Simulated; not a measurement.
**C8H18S: a spread of methods and bases**

Aim: run C8H18S under a spread of inputs, and see what each costs and gives.

Program: an electronic-structure code, Gaussian basis. Level of theory: the settings change from run to run. These are calculated values, not measurements.

1 further run of the same task is left out (it didn't finish).

**1. The geometry**

The geometry comes from an earlier relaxation with PBE0-D4 in a triple-zeta def2 set; it is a stationary point, not always the lowest conformer.

SMILES `CC(C)(C)SC(C)(C)C`, 27 atoms, charge 0, spin multiplicity 1.

Atoms are counted from 1 here; the program's logs count them from 0.

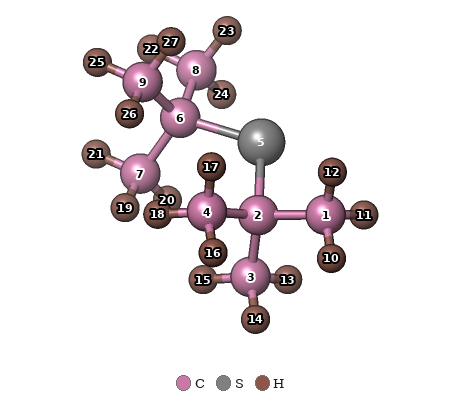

The structure; carbon pink, sulfur grey, hydrogen brown; atoms are numbered from 1 in the order of the file.

**2. SPW92/def2-SVPD**

Set apart from the defaults: atoms shaken by 0.03 Å, high accuracy.

in.yaml

```yaml
crystal:
  periodic: [false, false, false]
  atoms:
    - {symbol: C, position_ang: [-1.248759, -1.930398, 1.753455]}
    - {symbol: C, position_ang: [-0.331202, -0.789488, 1.280006]}
    - {symbol: C, position_ang: [-0.457282, 0.374367, 2.278419]}
    - {symbol: C, position_ang: [1.041541, -1.251794, 1.198120]}
    - {symbol: S, position_ang: [-1.154364, -0.433228, -0.308331]}
    - {symbol: C, position_ang: [-0.029364, 0.604766, -1.380865]}
    - {symbol: C, position_ang: [0.587097, 1.856035, -0.657461]}
    - {symbol: C, position_ang: [-0.998898, 1.152471, -2.452680]}
    - {symbol: C, position_ang: [1.009532, -0.191944, -2.040264]}
    - {symbol: H, position_ang: [-0.846954, -2.223171, 2.856067]}
    - {symbol: H, position_ang: [-2.247968, -1.631195, 1.857310]}
    - {symbol: H, position_ang: [-1.133212, -2.784580, 1.224520]}
    - {symbol: H, position_ang: [-1.434379, 0.733644, 2.315001]}
    - {symbol: H, position_ang: [-0.088629, 0.099007, 3.242559]}
    - {symbol: H, position_ang: [0.181118, 1.238265, 1.943937]}
    - {symbol: H, position_ang: [1.454878, -1.641650, 2.136525]}
    - {symbol: H, position_ang: [1.174711, -2.104356, 0.473576]}
    - {symbol: H, position_ang: [1.779763, -0.484372, 0.863093]}
    - {symbol: H, position_ang: [1.322447, 1.549404, 0.110044]}
    - {symbol: H, position_ang: [-0.255500, 2.426640, -0.162522]}
    - {symbol: H, position_ang: [1.088496, 2.470515, -1.387151]}
    - {symbol: H, position_ang: [-0.456274, 1.684372, -3.215266]}
    - {symbol: H, position_ang: [-1.554273, 0.357934, -3.019531]}
    - {symbol: H, position_ang: [-1.802224, 1.739747, -2.055628]}
    - {symbol: H, position_ang: [1.551607, 0.502583, -2.766882]}
    - {symbol: H, position_ang: [1.752745, -0.546785, -1.310787]}
    - {symbol: H, position_ang: [0.601256, -1.010957, -2.584237]}
basis:
  gaussian: {orbitals: def2-SVPD}
hamiltonian: {xc: {name: SPW92}}
accuracy: high
```

Started as:

```
dft run in.yaml --threads 4 --pin off --events-out ev --progress --plain --max-ram 66560MiB --backend cuda --devices 0, --max-vram 37GiB
```

Log:

```text
Functional definition: SPW92
  name "SPW92"
  cite "Dirac, Proc. Camb. Phil. Soc. 26, 376 (1930) doi:10.1017/S0305004100016108"
  cite "Slater, Phys. Rev. 81, 385 (1951) doi:10.1103/PhysRev.81.385"
  cite "Perdew & Wang, Phys. Rev. B 45, 13244 (1992) doi:10.1103/PhysRevB.45.13244"
  exchange = slater_x
  correlation = pw_c
6690 factors; integrals over basis functions are off by at most 5.2e-9 eV
mean field evaluation 1: about -19266.1890 eV, gradient 1.1e2 eV
mean field evaluation 2: about -19199.1189 eV, gradient 1.9e2 eV
mean field evaluation 4: about -19296.5390 eV, gradient 1.7e1 eV
mean field evaluation 8: about -19297.2063 eV, gradient 3.9e-1 eV
mean field evaluation 16: about -19297.2067 eV, gradient 1.9e-4 eV
mean field -19297.20669045 eV, -709.1592657577 hartree, gradient 2.3e-8 eV, S^2 0.000000; 0 other end points of the search recorded, 0 dependent functions left out
reference -19297.20669748 eV, -709.1592660160 hartree; 41, 41 occupied and 290, 290 virtual orbitals, 6690 factors
Total energy: -19297.20669748 eV, -709.1592660160 hartree
```

It took 9.5 s on 1 × H100 (card shared with other runs) with 4 threads of AMD EPYC 7R13, shared host.

**3. wPBEh/aug-pcseg-2**

Options: relativity set to scalar, the search for lower states set to full.

in.yaml

```yaml
crystal:
  periodic: [false, false, false]
  atoms:
    - {symbol: C, position_ang: [-1.215603, -1.915824, 1.797686]}
    - {symbol: C, position_ang: [-0.332659, -0.779734, 1.284192]}
    - {symbol: C, position_ang: [-0.423597, 0.393771, 2.252529]}
    - {symbol: C, position_ang: [1.100485, -1.273394, 1.167452]}
    - {symbol: S, position_ang: [-1.113928, -0.388063, -0.334772]}
    - {symbol: C, position_ang: [-0.025470, 0.655285, -1.389054]}
    - {symbol: C, position_ang: [0.562921, 1.853649, -0.661764]}
    - {symbol: C, position_ang: [-0.995957, 1.145248, -2.462393]}
    - {symbol: C, position_ang: [1.072449, -0.167229, -2.053209]}
    - {symbol: H, position_ang: [-0.895971, -2.196819, 2.805668]}
    - {symbol: H, position_ang: [-2.263623, -1.610582, 1.848079]}
    - {symbol: H, position_ang: [-1.144730, -2.793068, 1.152174]}
    - {symbol: H, position_ang: [-1.454770, 0.739238, 2.343247]}
    - {symbol: H, position_ang: [-0.076201, 0.082051, 3.243676]}
    - {symbol: H, position_ang: [0.189664, 1.236378, 1.935379]}
    - {symbol: H, position_ang: [1.439772, -1.630305, 2.145626]}
    - {symbol: H, position_ang: [1.177893, -2.098355, 0.457305]}
    - {symbol: H, position_ang: [1.783454, -0.481693, 0.856643]}
    - {symbol: H, position_ang: [1.306547, 1.559272, 0.079991]}
    - {symbol: H, position_ang: [-0.214821, 2.434516, -0.163195]}
    - {symbol: H, position_ang: [1.065274, 2.503892, -1.385746]}
    - {symbol: H, position_ang: [-0.447896, 1.728627, -3.208348]}
    - {symbol: H, position_ang: [-1.475738, 0.307422, -2.974171]}
    - {symbol: H, position_ang: [-1.775768, 1.775418, -2.031063]}
    - {symbol: H, position_ang: [1.612464, 0.453804, -2.776346]}
    - {symbol: H, position_ang: [1.796972, -0.543479, -1.331989]}
    - {symbol: H, position_ang: [0.646836, -1.020526, -2.583901]}
basis:
  gaussian: {orbitals: aug-pcseg-2}
hamiltonian: {xc: {name: wPBEh}, pseudopotentials: {relativity: scalar}}
scf: {lower_state_search: full}
```

Same command.

Log (excerpt; [...] marks lines left out):

```text
Functional definition: wPBEh
  name "wPBEh"
  cite "Heyd, Scuseria & Ernzerhof, J. Chem. Phys. 118, 8207 (2003) doi:10.1063/1.1564060"
  cite "Krukau, Vydrov, Izmaylov & Scuseria, J. Chem. Phys. 125, 224106 (2006) doi:10.1063/1.2404663"
  cite "Heyd & Scuseria, J. Chem. Phys. 120, 7274 (2004) doi:10.1063/1.1668634"
  cite "Ernzerhof & Perdew, J. Chem. Phys. 109, 3313 (1998) doi:10.1063/1.476928"
  cite "Perdew, Burke & Ernzerhof, Phys. Rev. Lett. 77, 3865 (1996) doi:10.1103/PhysRevLett.77.3865"
  parent pbe
[...]
3065 factors; their error is unknown
284 factors; integrals over basis functions are off by at most 8.7e-7 eV
[...]
mean field -19446.07288511 eV, -714.6299975063 hartree, gradient 8.2e-5 eV, S^2 0.000000; 0 other end points of the search recorded, 2 dependent functions left out
reference -19446.07298110 eV, -714.6300010336 hartree; 41, 41 occupied and 789, 789 virtual orbitals, 3065 factors
Total energy: -19446.07298110 eV, -714.6300010336 hartree
Relativity: scalar
```

Wall time 14 s (1 × H100 (card shared with other runs) with 4 threads of AMD EPYC 7R13, shared host).

**4. revPBE0/cc-pVDZ**

This run has a point charge of 2.00 e beside it, D3(BJ) with three-body dispersion, high accuracy, the search for lower states set to off.

in.yaml: that of step 3 with these lines changed.

```diff
@@ -31,4 +31,6 @@
 basis:
-  gaussian: {orbitals: aug-pcseg-2}
-hamiltonian: {xc: {name: wPBEh}, pseudopotentials: {relativity: scalar}}
-scf: {lower_state_search: full}
+  gaussian: {orbitals: cc-pVDZ, point_charges: [{charge: 2.00, position_ang: [5.136, 0.556, 0.046]}]}
+hamiltonian: {xc: {name: revPBE0}, dispersion: d3bjatm}
+accuracy: high
+scf: {lower_state_search: off}
+output: {forces: true}
```

Started as:

```
dft run in.yaml --threads 4 --pin off --events-out ev --progress --plain --max-ram 66560MiB --backend cpu
```

Log (excerpt; [...] marks lines left out):

```text
Functional definition: revPBE0
  name "revPBE0"
  cite "Zhang & Yang, Phys. Rev. Lett. 80, 890 (1998) doi:10.1103/PhysRevLett.80.890"
  cite "Adamo & Barone, J. Chem. Phys. 110, 6158 (1999) doi:10.1063/1.478522"
  cite "Perdew, Burke & Ernzerhof, Phys. Rev. Lett. 77, 3865 (1996) doi:10.1103/PhysRevLett.77.3865"
[...]
5648 factors; integrals over basis functions are off by at most 2.7e-8 eV
[...]
mean field -19421.41453274 eV, -713.7238197704 hartree, gradient 7.2e-8 eV, S^2 0.000000; 0 other end points of the search recorded, 0 dependent functions left out
[...]
reference -19421.41453709 eV, -713.7238199304 hartree; 41, 41 occupied and 179, 179 virtual orbitals, 5648 factors
Total energy: -19423.11182637 eV, -713.7861941611 hartree
Atom 0 at    -1.215603    -1.915824     1.797686 Å, force     0.154671    -0.076927     0.002685 eV/Å
[...]
Atom 19 at    -0.214821     2.434516    -0.163195 Å, force    -0.093137     0.136323     0.163593 eV/Å
Atom 20 at     1.065274     2.503892    -1.385746 Å, force     0.076283     0.262198    -0.241864 eV/Å
Atom 21 at    -0.447896     1.728627    -3.208348 Å, force     0.091125     0.152409    -0.207114 eV/Å
Atom 22 at    -1.475738     0.307422    -2.974171 Å, force    -0.104503    -0.181831    -0.100273 eV/Å
Atom 23 at    -1.775768     1.775418    -2.031063 Å, force    -0.160380     0.128127     0.102771 eV/Å
Atom 24 at     1.612464     0.453804    -2.776346 Å, force     0.111637     0.183902    -0.322673 eV/Å
Atom 25 at     1.796972    -0.543479    -1.331989 Å, force     0.302231    -0.255282     0.418482 eV/Å
Atom 26 at     0.646836    -1.020526    -2.583901 Å, force    -0.004341    -0.228552    -0.100151 eV/Å
Dipole moment:    -0.630363    -0.021399     0.063917 e Å
Checks for a lower state left out: stability, starts, cluster_reference, orbital_swaps, neighbouring_geometries, increment
```

Wall time 20 s (4 threads of AMD EPYC 7R13, shared host); peak memory 1.8 GiB.

Largest force 0.689 eV/Å, dipole 3.05 D.

**5. BLYP/def2-mTZVP**

Options: D3(BJ) with three-body dispersion, high accuracy.

in.yaml: that of step 4 with these lines changed.

```diff
@@ -31,6 +31,4 @@
 basis:
-  gaussian: {orbitals: cc-pVDZ, point_charges: [{charge: 2.00, position_ang: [5.136, 0.556, 0.046]}]}
-hamiltonian: {xc: {name: revPBE0}, dispersion: d3bjatm}
+  gaussian: {orbitals: def2-mTZVP}
+hamiltonian: {xc: {name: BLYP}, dispersion: d3bjatm}
 accuracy: high
-scf: {lower_state_search: off}
-output: {forces: true}
```

The command is unchanged.

Log:

```text
Functional definition: BLYP
  name "BLYP"
  cite "Becke, Phys. Rev. A 38, 3098 (1988) doi:10.1103/PhysRevA.38.3098"
  cite "Lee, Yang & Parr, Phys. Rev. B 37, 785 (1988) doi:10.1103/PhysRevB.37.785"
  parameter beta = 0.0042
  parameter a = 0.04918
  parameter b = 0.132
  parameter c = 0.2533
  parameter d = 0.349
  exchange = b88_x(beta = beta)
  correlation = lyp_c(a = a, b = b, c = c, d = d)
5108 factors; integrals over basis functions are off by at most 5.6e-8 eV
mean field evaluation 1: about -19382.8971 eV, gradient 1.3e2 eV
mean field evaluation 2: about -19293.3235 eV, gradient 2.2e2 eV
mean field evaluation 4: about -19421.1635 eV, gradient 2.2e1 eV
mean field evaluation 8: about -19422.2234 eV, gradient 2.9e-1 eV
mean field evaluation 16: about -19422.2237 eV, gradient 7.1e-5 eV
mean field -19422.22366259 eV, -713.7535547443 hartree, gradient 2.3e-8 eV, S^2 0.000000; 0 other end points of the search recorded, 0 dependent functions left out
reference -19422.22374937 eV, -713.7535579331 hartree; 41, 41 occupied and 187, 187 virtual orbitals, 5108 factors
Total energy: -19423.88428022 eV, -713.8145813163 hartree
```

Run time: 14 s. Hardware: 4 threads of AMD EPYC 7R13, shared host; peak memory 1.7 GiB.

**6. wPBEh/aug-cc-pVTZ**

Options: multiplicity 3, atoms shaken by 0.03 Å, a point charge of 2.00 e beside it.

in.yaml

```yaml
crystal:
  periodic: [false, false, false]
  atoms:
    - {symbol: C, position_ang: [-1.290369, -1.915658, 1.857237]}
    - {symbol: C, position_ang: [-0.389976, -0.797336, 1.257187]}
    - {symbol: C, position_ang: [-0.439399, 0.429820, 2.300716]}
    - {symbol: C, position_ang: [1.126807, -1.312128, 1.153451]}
    - {symbol: S, position_ang: [-1.099906, -0.388141, -0.344319]}
    - {symbol: C, position_ang: [-0.111657, 0.671165, -1.404622]}
    - {symbol: C, position_ang: [0.573675, 1.860913, -0.614844]}
    - {symbol: C, position_ang: [-1.010843, 1.181017, -2.534123]}
    - {symbol: C, position_ang: [1.071998, -0.165299, -2.054208]}
    - {symbol: H, position_ang: [-0.918469, -2.206206, 2.760567]}
    - {symbol: H, position_ang: [-2.298205, -1.580398, 1.817538]}
    - {symbol: H, position_ang: [-1.151354, -2.792258, 1.150221]}
    - {symbol: H, position_ang: [-1.494336, 0.722454, 2.341623]}
    - {symbol: H, position_ang: [-0.096830, 0.096899, 3.241256]}
    - {symbol: H, position_ang: [0.175156, 1.216333, 1.906004]}
    - {symbol: H, position_ang: [1.449032, -1.609520, 2.163344]}
    - {symbol: H, position_ang: [1.187610, -2.083205, 0.482564]}
    - {symbol: H, position_ang: [1.747747, -0.456358, 0.935496]}
    - {symbol: H, position_ang: [1.321449, 1.561433, 0.058143]}
    - {symbol: H, position_ang: [-0.220207, 2.451247, -0.207378]}
    - {symbol: H, position_ang: [1.089154, 2.579936, -1.388166]}
    - {symbol: H, position_ang: [-0.447708, 1.668623, -3.217794]}
    - {symbol: H, position_ang: [-1.514633, 0.346530, -2.940184]}
    - {symbol: H, position_ang: [-1.786250, 1.773634, -1.999242]}
    - {symbol: H, position_ang: [1.614703, 0.491322, -2.769692]}
    - {symbol: H, position_ang: [1.798317, -0.581020, -1.295539]}
    - {symbol: H, position_ang: [0.722050, -0.991638, -2.577022]}
basis:
  gaussian: {orbitals: aug-cc-pVTZ, point_charges: [{charge: 2.00, position_ang: [6.319, -0.879, 0.022]}]}
magnetization: {spin_polarized: true, initial_magnetization: 2}
hamiltonian: {xc: {name: wPBEh}}
```

Started as:

```
dft run in.yaml --threads 4 --pin off --events-out ev --progress --plain --max-ram 66560MiB --backend cuda --devices 0, --max-vram 37GiB
```

Log (excerpt; [...] marks lines left out):

```text
Functional definition: wPBEh
  name "wPBEh"
  cite "Heyd, Scuseria & Ernzerhof, J. Chem. Phys. 118, 8207 (2003) doi:10.1063/1.1564060"
  cite "Krukau, Vydrov, Izmaylov & Scuseria, J. Chem. Phys. 125, 224106 (2006) doi:10.1063/1.2404663"
  cite "Heyd & Scuseria, J. Chem. Phys. 120, 7274 (2004) doi:10.1063/1.1668634"
  cite "Ernzerhof & Perdew, J. Chem. Phys. 109, 3313 (1998) doi:10.1063/1.476928"
  cite "Perdew, Burke & Ernzerhof, Phys. Rev. Lett. 77, 3865 (1996) doi:10.1103/PhysRevLett.77.3865"
  parent pbe
[...]
3088 factors; their error is unknown
260 factors; integrals over basis functions are off by at most 7.0e-7 eV
[...]
a density is far from that of the atoms, so the factors are made again for it
4841 factors; integrals over basis functions are off by at most 9.3e-4 eV
276 factors; integrals over basis functions are off by at most 6.3e-7 eV
[...]
mean field -19418.16111250 eV, -713.6042587822 hartree, gradient 2.4e-5 eV, S^2 2.005599; 0 other end points of the search recorded, 0 dependent functions left out
reference -19418.16125685 eV, -713.6042640869 hartree; 42, 40 occupied and 790, 792 virtual orbitals, 4841 factors
Total energy: -19418.16125685 eV, -713.6042640869 hartree
```

It took 39 s on 1 × H100 (card shared with other runs) with 4 threads of AMD EPYC 7R13, shared host; peak host memory 1.7 GiB.

⟨S²⟩ 2.006.

**7. PBE0-DH/pcseg-2**

in.yaml

```yaml
crystal:
  periodic: [false, false, false]
  atoms:
    - {symbol: C, position_ang: [-1.215603, -1.915824, 1.797686]}
    - {symbol: C, position_ang: [-0.332659, -0.779734, 1.284192]}
    - {symbol: C, position_ang: [-0.423597, 0.393771, 2.252529]}
    - {symbol: C, position_ang: [1.100485, -1.273394, 1.167452]}
    - {symbol: S, position_ang: [-1.113928, -0.388063, -0.334772]}
    - {symbol: C, position_ang: [-0.025470, 0.655285, -1.389054]}
    - {symbol: C, position_ang: [0.562921, 1.853649, -0.661764]}
    - {symbol: C, position_ang: [-0.995957, 1.145248, -2.462393]}
    - {symbol: C, position_ang: [1.072449, -0.167229, -2.053209]}
    - {symbol: H, position_ang: [-0.895971, -2.196819, 2.805668]}
    - {symbol: H, position_ang: [-2.263623, -1.610582, 1.848079]}
    - {symbol: H, position_ang: [-1.144730, -2.793068, 1.152174]}
    - {symbol: H, position_ang: [-1.454770, 0.739238, 2.343247]}
    - {symbol: H, position_ang: [-0.076201, 0.082051, 3.243676]}
    - {symbol: H, position_ang: [0.189664, 1.236378, 1.935379]}
    - {symbol: H, position_ang: [1.439772, -1.630305, 2.145626]}
    - {symbol: H, position_ang: [1.177893, -2.098355, 0.457305]}
    - {symbol: H, position_ang: [1.783454, -0.481693, 0.856643]}
    - {symbol: H, position_ang: [1.306547, 1.559272, 0.079991]}
    - {symbol: H, position_ang: [-0.214821, 2.434516, -0.163195]}
    - {symbol: H, position_ang: [1.065274, 2.503892, -1.385746]}
    - {symbol: H, position_ang: [-0.447896, 1.728627, -3.208348]}
    - {symbol: H, position_ang: [-1.475738, 0.307422, -2.974171]}
    - {symbol: H, position_ang: [-1.775768, 1.775418, -2.031063]}
    - {symbol: H, position_ang: [1.612464, 0.453804, -2.776346]}
    - {symbol: H, position_ang: [1.796972, -0.543479, -1.331989]}
    - {symbol: H, position_ang: [0.646836, -1.020526, -2.583901]}
basis:
  gaussian: {orbitals: pcseg-2}
hamiltonian: {xc: {name: PBE0-DH}}
output: {forces: true}
```

Launched as before.

Log (excerpt; [...] marks lines left out):

```text
Functional definition: PBE0-DH
  name "PBE0-DH"
  cite "Brémond & Adamo, J. Chem. Phys. 135, 024106 (2011) doi:10.1063/1.3604569"
  cite "Perdew, Burke & Ernzerhof, Phys. Rev. Lett. 77, 3865 (1996) doi:10.1103/PhysRevLett.77.3865"
[...]
3050 factors; integrals over basis functions are off by at most 1.6e-3 eV
[...]
mean field -19408.42590929 eV, -713.2464966628 hartree, gradient 8.0e-6 eV, S^2 0.000000; 0 other end points of the search recorded, 0 dependent functions left out
13 core orbitals not correlated: weight in the atoms' cores, before any rotation towards them, 1.000 or more for the frozen orbitals, at most 0.000 for the correlated occupied ones
reference -19408.42594579 eV, -713.2464980042 hartree; 28, 28 occupied and 485, 485 virtual orbitals, 3050 factors
second order -52.92004004 eV of doubles, -0.00000000 eV of singles
[...]
Atom 17 at     1.783454    -0.481693     0.856643 Å, force    -0.105219    -0.106959     0.042904 eV/Å
Atom 18 at     1.306547     1.559272     0.079991 Å, force    -0.108377     0.032474    -0.107441 eV/Å
Atom 19 at    -0.214821     2.434516    -0.163195 Å, force     0.104696    -0.082180    -0.073241 eV/Å
Atom 20 at     1.065274     2.503892    -1.385746 Å, force    -0.075908    -0.098716     0.093232 eV/Å
Atom 21 at    -0.447896     1.728627    -3.208348 Å, force    -0.070727    -0.083012     0.108783 eV/Å
Atom 22 at    -1.475738     0.307422    -2.974171 Å, force     0.071462     0.113625     0.079643 eV/Å
Atom 23 at    -1.775768     1.775418    -2.031063 Å, force     0.115371    -0.088960    -0.056668 eV/Å
Atom 24 at     1.612464     0.453804    -2.776346 Å, force    -0.083890    -0.079715     0.105724 eV/Å
Atom 25 at     1.796972    -0.543479    -1.331989 Å, force    -0.107227     0.054811    -0.098899 eV/Å
Atom 26 at     0.646836    -1.020526    -2.583901 Å, force     0.055571     0.124470     0.072611 eV/Å
Dipole moment:     0.287703     0.100274     0.086889 e Å
```

Run time: 12 s. Hardware: 1 × H100 (card shared with other runs) with 4 threads of AMD EPYC 7R13, shared host; peak host memory 3.9 GiB.

Largest force 0.157 eV/Å, dipole 1.52 D.

**8. wB97X-V/ANO-RCC-VTZP**

Options: density fitting with cc-pVTZ-jkfit, relativity set to none.

in.yaml: that of step 7 with these lines changed.

```diff
@@ -31,4 +31,4 @@
 basis:
-  gaussian: {orbitals: pcseg-2}
-hamiltonian: {xc: {name: PBE0-DH}}
+  gaussian: {orbitals: ANO-RCC-VTZP, fitting: {mean_field: cc-pVTZ-jkfit}}
+hamiltonian: {xc: {name: wB97X-V}, pseudopotentials: {relativity: none}}
 output: {forces: true}
```

Same command.

Log (excerpt; [...] marks lines left out):

```text
Functional definition: wB97X-V
  name "wB97X-V"
  cite "Mardirossian & Head-Gordon, Phys. Chem. Chem. Phys. 16, 9904 (2014) doi:10.1039/C3CP54374A"
  cite "Becke, J. Chem. Phys. 107, 8554 (1997) doi:10.1063/1.475007"
  cite "Vydrov & Van Voorhis, J. Chem. Phys. 133, 244103 (2010) doi:10.1063/1.3521275"
[...]
      + integral(e_c_pw_opposite_spin*poly(b97_u_opposite, cos0, cos1)) + vv10(b, c)
1293 factors; integrals over basis functions are off by at most 4.0e-1 eV
1293 factors; integrals over basis functions are off by at most 1.0e-3 eV
[...]
mean field -19418.62916237 eV, -713.6214592976 hartree, gradient 5.3e-5 eV, S^2 0.000000; 0 other end points of the search recorded, 0 dependent functions left out
[...]
reference -19418.62915817 eV, -713.6214591430 hartree; 41, 41 occupied and 485, 485 virtual orbitals, 1293 factors
WARN: the results are in doubt because the basis set is contracted for relativity, which is off
[...]
Atom 18 at     1.306547     1.559272     0.079991 Å, force     0.025162    -0.010402     0.018264 eV/Å
Atom 19 at    -0.214821     2.434516    -0.163195 Å, force    -0.031763     0.021389     0.018544 eV/Å
Atom 20 at     1.065274     2.503892    -1.385746 Å, force     0.006289     0.011985    -0.021424 eV/Å
Atom 21 at    -0.447896     1.728627    -3.208348 Å, force     0.008485     0.017019    -0.019685 eV/Å
Atom 22 at    -1.475738     0.307422    -2.974171 Å, force    -0.013177    -0.026171    -0.011984 eV/Å
Atom 23 at    -1.775768     1.775418    -2.031063 Å, force    -0.021693     0.020380     0.013664 eV/Å
Atom 24 at     1.612464     0.453804    -2.776346 Å, force     0.008150     0.018069    -0.014735 eV/Å
Atom 25 at     1.796972    -0.543479    -1.331989 Å, force     0.023831    -0.009742     0.015517 eV/Å
Atom 26 at     0.646836    -1.020526    -2.583901 Å, force    -0.015972    -0.028322    -0.020539 eV/Å
Dipole moment:     0.296440     0.103319     0.089527 e Å
In doubt: the basis set is contracted for relativity, which is off
```

Wall time 11 s (1 × H100 (card shared with other runs) with 4 threads of AMD EPYC 7R13, shared host); peak host memory 1.9 GiB.

Largest force 0.261 eV/Å, dipole 1.57 D. The log holds a warning on this run.

(Part 1 of 2 ends here.)
